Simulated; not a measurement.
**BaGdCuSe3 (amorphous cell): density, localisation and related maps**

```yaml
crystal:
  lattice:
    - [7.99972, 0.00000, 0.00000]
    - [0.00000, 7.99972, 0.00000]
    - [0.00000, 0.00000, 7.99972]
  atoms:
    - { symbol: Ba, position: [0.95958, 0.51804, 0.08318] }
    - { symbol: Ba, position: [0.57793, 0.45046, 0.85630] }
    - { symbol: Ba, position: [0.34258, 0.53147, 0.38476] }
    - { symbol: Cu, position: [0.09487, 0.08125, 0.03196] }
    - { symbol: Cu, position: [0.71800, 0.27833, 0.31480] }
    - { symbol: Cu, position: [0.74611, 0.10650, 0.07048] }
    - { symbol: Gd, position: [0.88739, 0.04649, 0.52900] }
    - { symbol: Gd, position: [0.40225, 0.97842, 0.81243] }
    - { symbol: Gd, position: [0.43237, 0.01297, 0.27787] }
    - { symbol: Se, position: [0.97927, 0.37393, 0.43416] }
    - { symbol: Se, position: [0.20882, 0.89829, 0.53872] }
    - { symbol: Se, position: [0.67555, 0.79147, 0.68875] }
    - { symbol: Se, position: [0.90985, 0.20535, 0.84351] }
    - { symbol: Se, position: [0.52556, 0.22003, 0.55504] }
    - { symbol: Se, position: [0.21069, 0.81555, 0.07240] }
    - { symbol: Se, position: [0.32738, 0.27183, 0.06667] }
    - { symbol: Se, position: [0.68132, 0.77683, 0.35624] }
    - { symbol: Se, position: [0.66675, 0.81110, 0.02586] }
```

Not relaxed (largest force 0.8 eV/Å); spin-polarised.

The calculation used an electronic-structure code, DFT PBEsol, scalar-relativistic, plane waves, PAW.

Core electrons are frozen (PAW), and the valence fields are smoothed inside the atomic spheres.

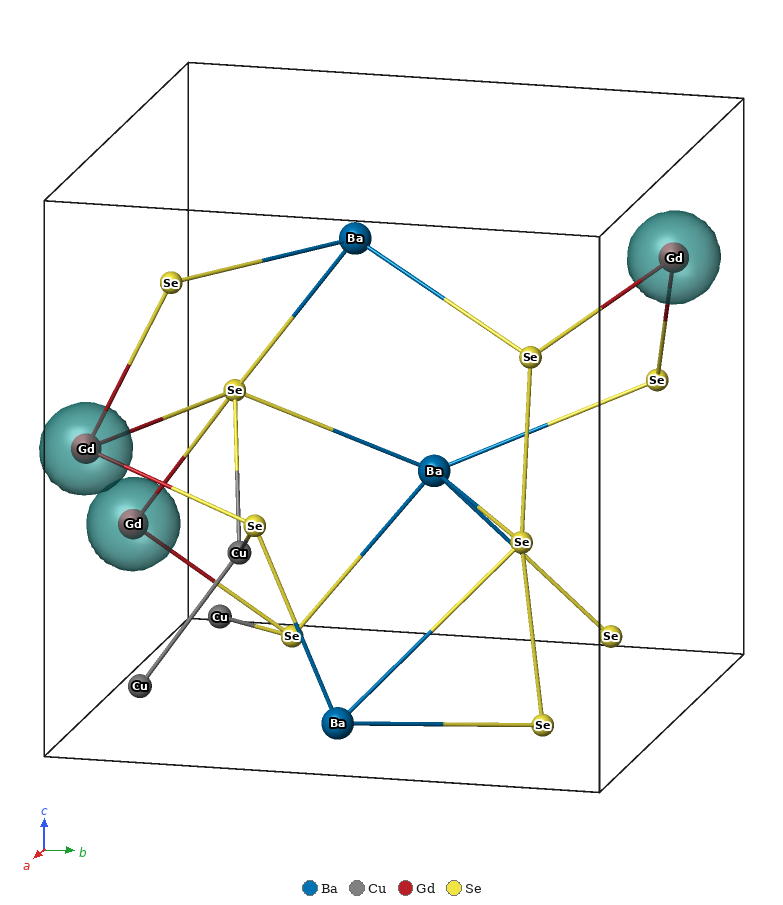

Figure 1. Isosurface of the spin density (up minus down) at +1.5 e/Å³ (teal), seen slightly off an axis. Sticks mark near contacts.

Where is the spin, and how is it ordered?

Answer. The spin density sits on Gd: +6.8 μB (×3) in one cell of 18 atoms, with smaller moments on other sites: Se (up to −0.17 μB): parallel moments (a ferromagnetic arrangement) in this solution. The cell of the calculation (18 atoms) carries 20.0 μB of net spin moment.

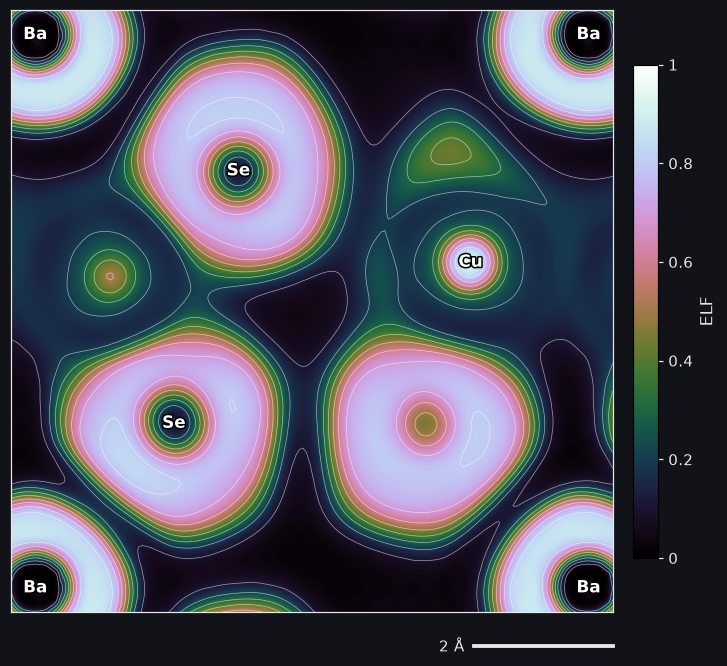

Figure 2. ELF on the (001) plane of the calculation cell.

Interpret the plot.

Answer.
- The section cuts through Ba, Cu and Se sites.
- Atoms just off the plane (Cu, 0.4 Å away and Se, 0.5 Å away) can leave unmarked features too.
- The features right at Ba and Cu lie inside the PAW spheres, where the map follows smoothed inner orbitals and isn't to be read closely.

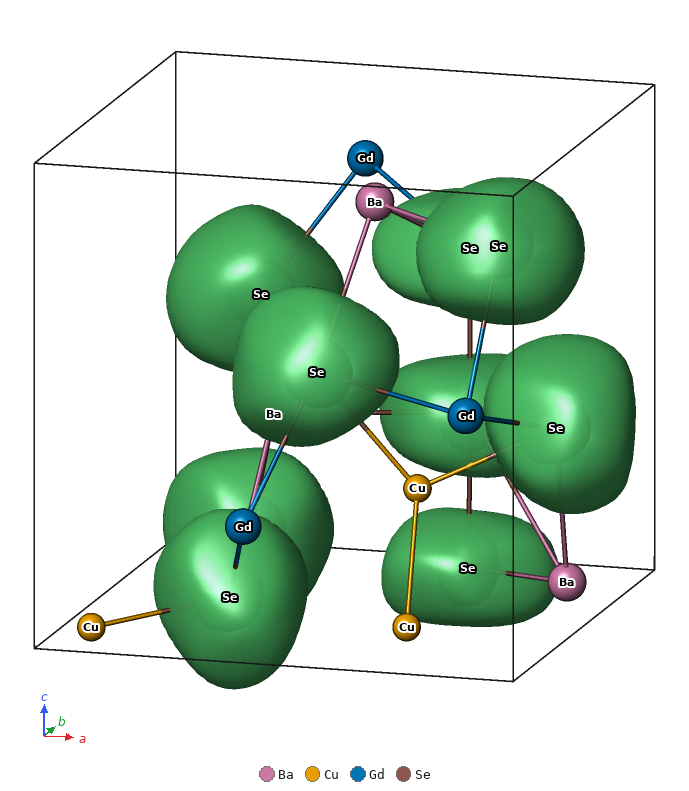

Figure 3. Isosurface of the ELF at 0.65 (green), seen slightly off an axis. Core shells and regions of very low density are left out. Sticks mark near contacts.

Where are the electrons localised?

Answer. The surface consists of nine regions wrapped around Se (the valence shell of each), counted in one cell of 18 atoms. Regions shared between cells count once.


Cu–Se (2.33 Å): the ELF is about 0.50 at the midpoint. Cu–Cu (2.40 Å): the ELF is about 0.30 at the midpoint; no localised pair shows between them.

What Bader charges does the calculation give?

Answer. Electrons move from Ba and Gd towards Se. Bader charges: Ba +1.28 to +1.36, Cu −0.20 to +0.22, Gd +1.60 to +1.68 and Se −1.20 to −0.73 e.

Does the calculation give a band gap?

Answer. It is metallic or semimetallic at this level of theory: no gap opens.

Time and hardware: the PBEsol single point behind this (18 atoms in its input) took 80 s of wall time on 8 threads of Arm Neoverse V1, with a peak memory of 4.7 GiB. The command was `dft run input.yaml --threads 8 --pin off --max-ram 14336MiB --backend cpu --events-out ev --progress --plain --runs-dir out`. The host was shared, and the program was a development build.
